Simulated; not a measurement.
Single-point calculation of Be27S26 (part 1 of 2)

- system: Be27S26 (defect cell, 53 atoms in the cell)
- method: DFT PBE, scalar-relativistic, plane waves, PAW, spin-polarised

The structure derives from an entry of the Crystallography Open Database.

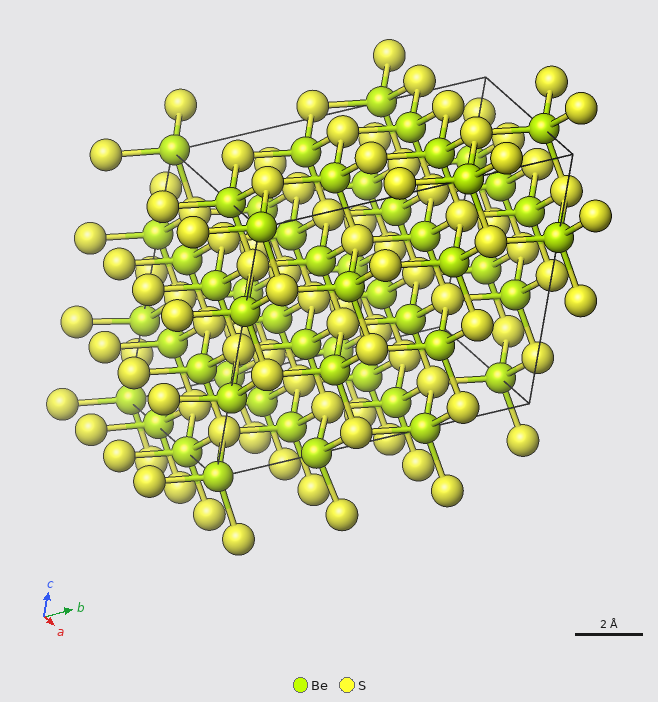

Fig. 1: The input geometry (ball-and-stick view of the cell of the calculation, seen slightly off an axis; bonded neighbours outside the cell are drawn too). Near neighbours in the crystal (not all of them lie inside the picture): Be has 3 S at 2.11 Å; Be has 4 S at 2.10 to 2.13 Å; S has 4 Be at 2.10 to 2.13 Å.

Input file
```yaml
crystal:
  lattice:
    - [0.0, 7.275, 7.275]
    - [7.275, 0.0, 7.275]
    - [7.275, 7.275, 0.0]
  atoms:
    - { symbol: Be, position: [0.0042707253, 0.0050281805, 0.0047263432] }
    - { symbol: Be, position: [0.0045025671, 0.0051665006, 0.3190239212] }
    - { symbol: Be, position: [-0.0002259247, 0.0004170445, 0.666639977] }
    - { symbol: Be, position: [0.0043661145, 0.319447844, 0.0048670464] }
    - { symbol: Be, position: [0.0002032513, 0.3332163105, 0.3329646985] }
    - { symbol: Be, position: [0.0001580732, 0.3332527718, 0.6671231971] }
    - { symbol: Be, position: [-0.0002309819, 0.6669229684, 0.0001563923] }
    - { symbol: Be, position: [0.0001677801, 0.66740922, 0.3329818319] }
    - { symbol: Be, position: [-0.0002329274, 0.6669354734, 0.6666369112] }
    - { symbol: Be, position: [0.3191035143, 0.0049684787, 0.0047971595] }
    - { symbol: Be, position: [0.3325976174, 0.0007939455, 0.3330311038] }
    - { symbol: Be, position: [0.3326048018, 0.0007874889, 0.667163627] }
    - { symbol: Be, position: [0.3325549677, 0.333269162, 0.0005591762] }
    - { symbol: Be, position: [0.3329983025, 0.3336909457, 0.3334355553] }
    - { symbol: Be, position: [0.3325236927, 0.3332724657, 0.6671673257] }
    - { symbol: Be, position: [0.332594797, 0.6674174132, 0.0005298997] }
    - { symbol: Be, position: [0.3325573035, 0.6673939086, 0.3330263558] }
    - { symbol: Be, position: [0.3333149165, 0.6669072464, 0.6666552239] }
    - { symbol: Be, position: [0.6662817501, 0.0004079449, 0.0001389943] }
    - { symbol: Be, position: [0.6667591097, 0.0008307345, 0.3329937694] }
    - { symbol: Be, position: [0.6662913545, 0.0004311595, 0.6666483408] }
    - { symbol: Be, position: [0.6667113088, 0.3332779478, 0.0005540591] }
    - { symbol: Be, position: [0.6667235593, 0.3332449694, 0.3329738199] }
    - { symbol: Be, position: [0.6662317923, 0.3340189637, 0.6666181831] }
    - { symbol: Be, position: [0.6662806966, 0.6669324148, 0.00015425] }
    - { symbol: Be, position: [0.6662576654, 0.6668849394, 0.3337440031] }
    - { symbol: Be, position: [0.6662670406, 0.6669029981, 0.6666288078] }
    - { symbol: S, position: [0.082983418, 0.083568549, 0.4132181523] }
    - { symbol: S, position: [0.0829719183, 0.0835916213, 0.7537257515] }
    - { symbol: S, position: [0.0829304135, 0.4134963504, 0.0833229415] }
    - { symbol: S, position: [0.0830896421, 0.4169941905, 0.4167158789] }
    - { symbol: S, position: [0.0828942677, 0.4134919379, 0.7537737802] }
    - { symbol: S, position: [0.0829633428, 0.7539951675, 0.0833263996] }
    - { symbol: S, position: [0.0829388469, 0.7540457807, 0.4132048109] }
    - { symbol: S, position: [0.0831215761, 0.7503013856, 0.7500436566] }
    - { symbol: S, position: [0.4128506117, 0.0836092499, 0.0833832467] }
    - { symbol: S, position: [0.4163312216, 0.0837749262, 0.4167370631] }
    - { symbol: S, position: [0.4128070954, 0.0836142506, 0.7537768956] }
    - { symbol: S, position: [0.4162963936, 0.4169943279, 0.0835152452] }
    - { symbol: S, position: [0.4163071194, 0.4169790754, 0.4167483024] }
    - { symbol: S, position: [0.4162165387, 0.4168761744, 0.7502176849] }
    - { symbol: S, position: [0.4128231727, 0.7539911162, 0.0833753604] }
    - { symbol: S, position: [0.4162456907, 0.7504499298, 0.4166335] }
    - { symbol: S, position: [0.4162467413, 0.7504559102, 0.7502002363] }
    - { symbol: S, position: [0.7533220079, 0.0836195481, 0.0833390152] }
    - { symbol: S, position: [0.7533942569, 0.0836020755, 0.4132115033] }
    - { symbol: S, position: [0.7496462985, 0.0838057781, 0.750033647] }
    - { symbol: S, position: [0.7533127105, 0.4135240135, 0.0833310397] }
    - { symbol: S, position: [0.7498383312, 0.4168617386, 0.4166007359] }
    - { symbol: S, position: [0.7498058861, 0.4168763476, 0.7502044288] }
    - { symbol: S, position: [0.7496475914, 0.7503076581, 0.083532247] }
    - { symbol: S, position: [0.7498205431, 0.7504794851, 0.4166060415] }
    - { symbol: S, position: [0.749630629, 0.7503281233, 0.7500387128] }
magnetization:
  spin_polarized: true
basis:
  ecutwfc: 420
  fft_grid_basis: typed
kpoints:
  mp_grid: { grid: [2, 2, 2] }
hamiltonian:
  xc: pbe
scf:
  occupations: { method: gaussian, width: 0.05 }
  n_extra_bands: 19
output:
  forces: true
  stress: false
  eigenvalues: true
  bader: false
  write_density: false
  volumetric_format: npy
  populations: true
  band_densities: [{ e_range: [-1.71, -1.1] }, { e_range: [1.1, 1.71] }]
  dos:
    e_range: [-30, 8]
    de: 0.02
    method: { smearing: { sigma: 0.03, scheme: gaussian } }
    projected: { site_lists: { Be: [Be], S: [S] } }
checkpoint:
  read: start.run
  write: ck
  compress: false
  write_wavefunctions: false
  write_every: 100000
```

Run on 4 threads of Arm Neoverse V1, 24 GiB of memory available, shared host.

Command:
```bash
dft run input.yaml --threads 4 --pin off --max-ram 10240MiB --backend cpu --events-out ev --progress --plain --runs-dir out
```

What the program printed
```
Warning: checkpoint.read: spin seed differs: saved 0097be51708b…, current bb842403ecc0…; the loaded state replaces the seed-built initial guess (but the starting_ns of a DFT+U solve that opens without the state's occupation matrices), so the run may converge into the producing seed's basin, or, where the symmetry group that follows from this deck's starting moments and starting_ns does not hold the saved magnetisation, lose that magnetisation at its first build. Where atoms have moved since the state was saved, this difference can also decide whether moments are moved with them. A self-consistent run of this deck without the state starts from its starting moments and, under a DFT+U term, its starting_ns
scf.n_extra_bands = 19 over 105 filled bands (N_el = 210.0): the run solves 124 bands
Engine: dft, aarch64-unknown-linux-gnu
Pseudopotentials: kind: paw
Pseudopotential: Be, paw, valence charge 2, recommended cutoff 420 eV (normal), Be.paw
Pseudopotential: S, paw, valence charge 6, recommended cutoff 420 eV (normal), S.paw
Functional definition: PBE
  parameter kappa = 0.804
  parameter beta = 0.06672455060314922
  exchange = pbe_x(kappa = kappa, mu = beta*pi^2/3)
  correlation = pbe_c(beta = beta)
Crystal: 53 atoms, lattice volume = 770.068 Å³
Basis set: ecut = 420 eV, 15065 PW (Γ), exchange–correlation on 144×144×144 points (8 copies of the dense FFT grid, shifted against one another)
Bands: 124, of which v1, the nominal top of the filled ones, is band 105 counted from 1 (104 counted from 0)
Symmetry: 1 space group operations
Space group: P1 (ITA 1), of the structure as read, at distance tolerance 9.2e-5 Å
k-points: 8
Non-local potential: Be, projectors of the file, l = 0: 2, l = 1: 2, l = 2: 1
Non-local potential: S, projectors of the file, l = 0: 2, l = 1: 2, l = 2: 2
PAW form: soft (Blöchl's): semilocal exchange-correlation on the pseudo side does not see the compensation charge
PAW one-centre angular grid: Be, 110 points (default); XC on 64 Gauss nodes
PAW one-centre angular grid: S, 110 points (default); XC on 64 Gauss nodes
Initial density: read from a saved state, or passed on in memory by an earlier SCF of this step, an earlier step, the calling program or the single point that the run made first
Stability of the state it starts from, as read at its close in the collinear treatment: not read negative (Ritz values of 1 − χ₀K, real part plus size of imaginary part, from 0.73 to 0.87, by its mixing steps under no symmetry); its run was given moments
Initial wavefunctions: pseudopotential atomic-orbital guess
Functional: x = pbe(κ = 0.804, μ = 0.2195149727645171), c = pbe(β = 0.06672455060314922)
iter 1 solved again at ethr=1.23e-7 eV; its pass at ethr=3.10e-3 eV (dr2=2.59e-4 eV) is discarded
SCF iter   1: F=—  HF=-26011.006309 eV  |F-HF|=—  |Δ(HF+E_count)|=         —  Δρ=2.79e-7 (↑2.68e-7 ↓2.79e-7)  dr2=2.26e-9  dr2_m=8.29e-11  M=0.000 μB ∫|m|=0.000 μB  β_m=0.30  ethr=1.23e-7  ⟨swp⟩=4.5  Hψ=17056  notcnv=0
eigensolver tolerance schedule: the retry pair's looser diagonalisation over-reported the residual by 114687.34 of it (diagonalisation noise at an unbounded share of the residual, at the tolerance the schedule requests for it); recorded, not acted on — ethr = c·dr2/N_el stays at c = 1.0e-1
preconditioner: auto → Resta (q_TF=auto, 2.197 Å⁻¹)  ε∞=4.8  [insulator: Δε(μ)=2.223 eV  Ē_g=9.953 eV  σ=0.050 eV  W_gap=1.00  n_scr=136 (ndim 8)  ℏωp=19.4 eV  f_vac=0.000  D(μ)=0.00/eV (n_scr^D=0)  ε∞_Penn≈4.8]
spin=Collinear: Resta preconditioning applied to the charge; magnetization (m = ρ↑ − ρ↓) channel mixes plain (no charge-response kernel on spin).
SCF iter   2: F=—  HF=-26011.006058 eV  |F-HF|=—  |Δ(HF+E_count)|=   2.51e-4  Δρ=1.86e-7 (↑1.86e-7 ↓1.78e-7)  dr2=1.28e-9  dr2_m=4.95e-11  M=0.000 μB ∫|m|=0.000 μB  β_m=0.29  ethr=1.07e-12  ⟨swp⟩=10.9  Hψ=8688  notcnv=0
SCF iter   3: F=-26011.006058 eV  HF=-26011.006058 eV  |F-HF|=2.36e-10  |Δ(HF+E_count)|=  6.91e-11  Δρ=1.43e-7 (↑1.43e-7 ↓1.36e-7)  dr2=7.21e-10  dr2_m=3.35e-11  M=0.000 μB ∫|m|=0.000 μB  ethr=1.00e-12  ⟨swp⟩=1.0  Hψ=4032  notcnv=0
SCF 1 converged in 3 iterations: F = -26011.006058 eV  dr2 = 7.21e-10
  greatest PAW one-centre occupation: 0.849 electrons in one spin orbital (limit 2), on the S atom at site 43 (counted from 0), in its partial waves of l = 0
SCF converged after 3 iterations
Magnetization: 0.0000 μB (105.0000 up, 105.0000 down)
Absolute magnetization: 0.0000 μB (∫|ρ↑−ρ↓|, with the PAW one-centre terms)
Spin contamination: 0.0000 ħ² per cell (⟨S²⟩ above its minimum at these occupations)
Per-site moments (μB) at R_I (Å): [(-3.963837779636003e-7, 0.8703747216099397), (-3.956418823349625e-7, 0.8708842840151547), (2.2668009612100667e-7, 0.8666968247359438), (-4.015679625885428e-7, 0.8707842874595153), (2.2418930171269173e-7, 0.8651615954168657), (2.2422425459479393e-7, 0.8651085895207528), (2.2633552523645348e-7, 0.8666866893378308), (2.2468478144320594e-7, 0.8651245800758917), (2.259641322368423e-7, 0.866736681189923), (-3.845413741586965e-7, 0.87046116574744), (2.2429183078390996e-7, 0.8650694126673707), (2.2430891082824556e-7, 0.865128350437426), (2.240125262981221e-7, 0.8651034076205241), (3.0902094749037116e-8, 0.8659795334008377), (2.2474220919044086e-7, 0.8651193837157528), (2.238820362627197e-7, 0.8651242667607928), (2.2443257820941708e-7, 0.8650843492308982), (1.4218823382259416e-8, 0.8663726233469532), (2.2674066423863213e-7, 0.8666435560000023), (2.2552037062018012e-7, 0.8651025712486325), (2.2730502067501737e-7, 0.8666530831668853), (2.25165413892775e-7, 0.8651012527351948), (2.2446666845363943e-7, 0.8651633364849317), (1.4405892165063347e-8, 0.8663507029023012), (2.270619048365476e-7, 0.8666963998698818), (1.5074801379091442e-8, 0.8663390949541085), (1.5064176403256367e-8, 0.8663679162804535), (-7.214946435710141e-8, 0.8650694126673707), (-7.139912954776915e-8, 0.865128350437426), (-7.282792213858911e-8, 0.8651034076205241), (-5.6980834157925335e-8, 0.8659795334008377), (-7.255771433876898e-8, 0.8651085895207528), (-7.086881207022093e-8, 0.8651242667607928), (-7.284510336700043e-8, 0.8650843492308982), (-6.931944273585361e-8, 0.8666866893378308), (-7.253365434230995e-8, 0.8651812118815837), (-5.6851432907227505e-8, 0.8660050357892382), (-7.296063792421079e-8, 0.8651647567811072), (-5.697398310873858e-8, 0.8660198977533645), (-5.672164860658938e-8, 0.865983110582876), (-5.9123660294200805e-8, 0.8663507029023012), (-7.16869855316159e-8, 0.8651805476932583), (-5.9391255917308754e-8, 0.8663390949541085), (-6.053652104206051e-8, 0.8663679162804535), (-7.397565833339928e-8, 0.8652031104224672), (-7.434044829102314e-8, 0.8651025712486325), (-6.973393034896702e-8, 0.8666610924560868), (-7.416539451885333e-8, 0.8651012527351948), (-5.995006580776257e-8, 0.86635841918), (-5.927305596885638e-8, 0.8663592621007282), (-6.95488043132657e-8, 0.8666435560000023), (-6.06640646652115e-8, 0.8663652576997272), (-6.970146136718152e-8, 0.8666530831668853)]
Free energy (F): -26011.006058 eV
Harris-Foulkes:  -26011.006058 eV  (|F-HF|=2.36e-10)
Internal energy: -26011.006058 eV  (E = F + TS)
E sigma→0 (E₀):  -26011.006058 eV
Fermi energy:    7.220144 eV
--- Per-component energies (eV) ---
  E_band       = -3.099628
  E_kinetic    = 3343.372445
  E_local      = -3233.436678  (includes V_loc(G=0)·N_el)
  E_nonlocal   = 855.139078
  E_hartree    = 1020.866496
  E_xc         = -3063.412869
  E_vxc        = -2842.132933  (∫ρ·V_xc dr)
  E_paw        = -17217.384956  (= ΣΔE_a)
  E_vpaw       = -167.773510  (= ΣTr[D̂ρ^β])
  E_aug_tail   = 0.000035  (compensation charges beyond the density's cutoff)
  E_ewald      = -7716.149608
  E_smearing   = -0.000000  (= −TS)
  E_closure    = 0.000000  (closes the sum)
  Σ components = -26011.006058   (vs F -26011.006058, Δ=0.00e0)
```

Cost: the run behind this (53 atoms in its input, 3 SCF iterations) took 49 s on 4 threads of Arm Neoverse V1. The machine was shared with other jobs. The program was a development build.
